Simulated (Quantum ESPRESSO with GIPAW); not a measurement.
# Parts of the ³³S shielding in SiS₂

SiS₂ in the monoclinic space group P2₁/c. GIPAW with PBEsol, as programmed for Quantum ESPRESSO, gave the shielding tensors, after the atoms had been relaxed in the given cell. The method adds up four parts: the currents of the core electrons, of the valence electrons as smooth waves, and two corrections for what these waves miss close to the nucleus, one diamagnetic and one paramagnetic.

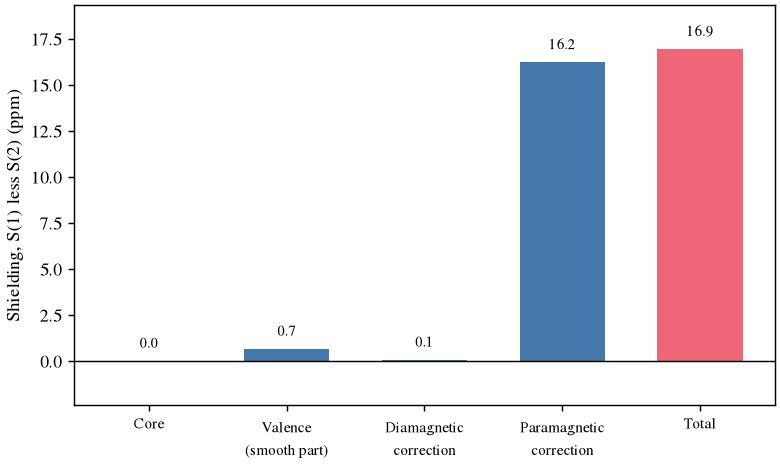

| site | neighbours | core | valence | diamagnetic corr. | paramagnetic corr. | shielding (ppm) |
| --- | --- | --- | --- | --- | --- | --- |
| S(2) | two Si at 2.14 to 2.15 Å | 978.8 | 15.4 | −5.6 | −604.7 | 384.0 |
| S(1) | two Si at 2.13 to 2.15 Å | 978.8 | 16.1 | −5.5 | −588.5 | 400.9 |

S(1) is shielded by 16.9 ppm more than S(2). Most of this, 16.2 ppm, comes from the paramagnetic correction. The core, though it shields strongly, is taken from the free atom and drops out of the difference. Paramagnetic currents need empty states that the field can mix in, so they answer to bonding far more than diamagnetic ones do. The structure is taken as given: this run doesn't tell whether it is the form that the compound takes at room conditions.

Values given without a source come from calculations.

Measured cost of this study's runs, whether or not they are used above (PBEsol, SiS2, 12 atoms, k-mesh 4×3×4, cutoff 55 Ry), all on 4 MPI ranks of Arm Neoverse V2, shared host:

| program | run | wall time |
| --- | --- | --- |
| Quantum ESPRESSO's pw.x | SCF | 75 s |
| Quantum ESPRESSO's gipaw.x | NMR shieldings | 18 min |

Each time is that of one step. Some steps read the files of earlier runs, which need not all be listed here.

[This study's Quantum ESPRESSO runs used a patched development version (8.0dev).]
